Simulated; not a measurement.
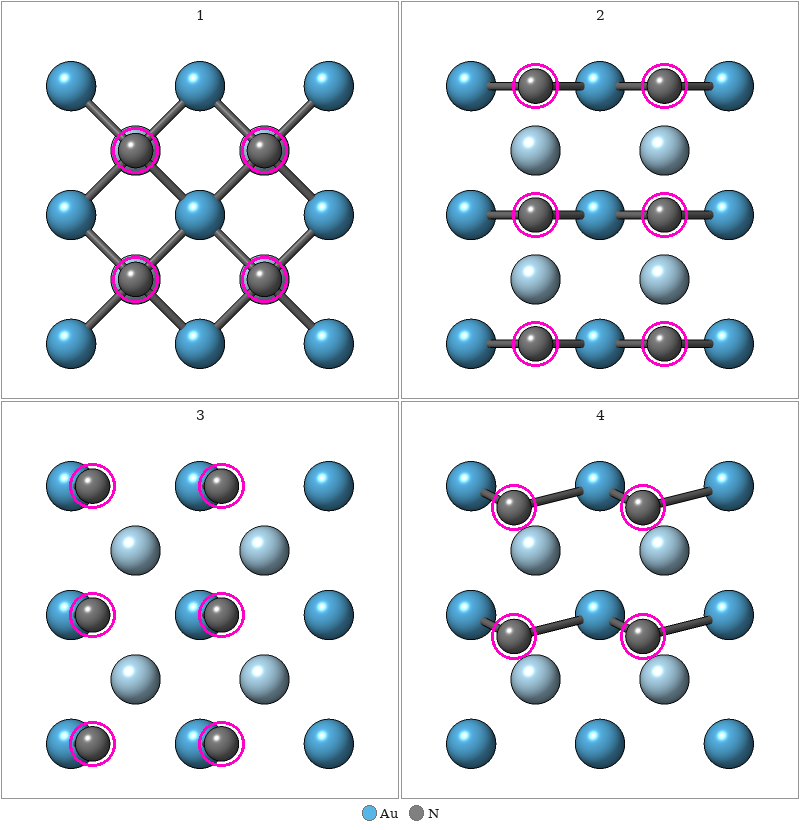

N on an Au(100) slab cut from the Fm-3m phase, its upper half relaxed before the scan (3 atoms of substrate and one adsorbate in a 1 × 1 cell). N is moved over the surface cell; relaxed at each place: the height of the adsorbate's atoms; substrate rigid; the origin of the map has the adsorbate above Au3. Places are given modulo a cell vector. The map is drawn in real space over the plane of the surface. The scan uses a 6 × 6 grid; 10 points were computed and 26 follow by symmetry. Energies are in eV, from the lowest grid point. With one adsorbate in each 1 × 1 cell, its nearest image is 2.9 Å away, so neighbouring adsorbates interact. All numbers below come from DFT PBE, scalar-relativistic, plane waves, PAW. Settings: cutoff 420 eV, k-mesh 9×9×1, gaussian smearing 0.1 eV, no spin polarisation.

The numbered pictures are structures from this grid. Rings mark the moved atoms.

Question: Rank them by energy, lowest first.

Answer: 1, at a fourfold hollow over a second-layer Au atom, (3/6, 3/6) of the cell vectors: 0.00 eV; 2, at a bridge site between two Au atoms, (3/6, 0/6) of the cell vectors: 0.17 eV; 4, at (2/6, 5/6) of the cell vectors [nearest 1 Au at 1.89 Å]: 1.06 eV; 3, at (1/6, 0/6) of the cell vectors [nearest 1 Au at 1.90 Å]: 1.24 eV.

The map, with the structures marked:

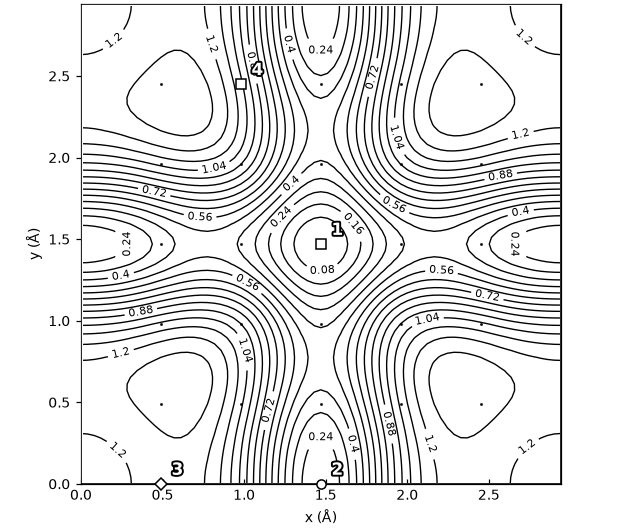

In the figure: contour lines labelled in eV, dots at the grid points, the outline of one cell of the plane. Between grid points the surface is interpolated.

The run behind this (4 atoms in its input) took 8.1 min of wall time on one thread of Arm Neoverse V2. The command was `dft run input.yaml --threads 1 --pin off --max-ram 3072MiB --backend cpu --events-out ev --progress --plain --runs-dir out`. The host was shared, so the time is rough. The program was a development build.
